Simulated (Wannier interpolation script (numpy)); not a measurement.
# Spin Hall conductivity of HfC

HfC, cubic, space group Fm3̄m (No. 225), with a = 4.634 Å. The sum runs over 115 × 115 × 115 k-points of a Wannier model, built from a PBE run with spin–orbit coupling in Quantum ESPRESSO on 5 × 5 × 5 points, with Fermi occupations at 300 K. Here σ^z_xy means spin along z carried along x by a field along y, in units of (ħ/e) S/cm; papers that use ħ/2e print twice the number. In this cubic crystal one number holds for every such set of perpendicular axes, up to the sign.

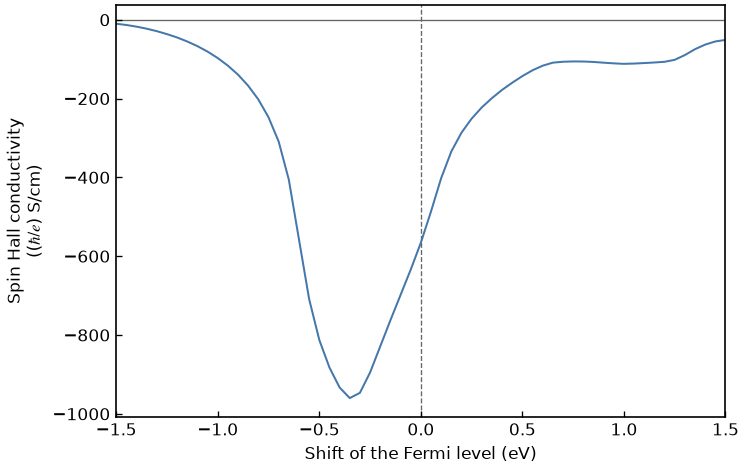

At the Fermi level the spin Hall conductivity is −566 (ħ/e) S/cm. It is sensitive to the filling: within 0.1 eV to either side it ranges from −698 to −402 (ħ/e) S/cm. Over the range shown the sign stays the same. The curve lies farthest from zero at −0.35 eV, with −960 (ħ/e) S/cm. Other potentials or Wannier functions can move such values by a tenth or more. The shift moves the filling alone; the bands stay those of the pure crystal. This is the intrinsic part alone; skew scattering and side jump are left out.

Values given without a source come from calculations.

Measured cost of this study's runs, whether or not they are used above (PBE, spin-orbit, HfC, 2 atoms, cutoff 952.4 eV), on shared hosts:

| program | run | k-mesh | hardware | wall time |
| --- | --- | --- | --- | --- |
| Quantum ESPRESSO's pw.x | SCF | 8×8×8 | 4 MPI ranks of Arm Neoverse V1 | 22 s |
| Quantum ESPRESSO's pw.x | states at fixed density | 5×5×5 | 4 MPI ranks of Arm Neoverse V1 | 2.1 min |
| Wannier interpolation script | sums over meshes up to 115×115×115 | 5×5×5 | 4 threads of Arm Neoverse V1 | 43 s |

Each time is that of one step. Some steps read the files of earlier runs, which need not all be listed here.
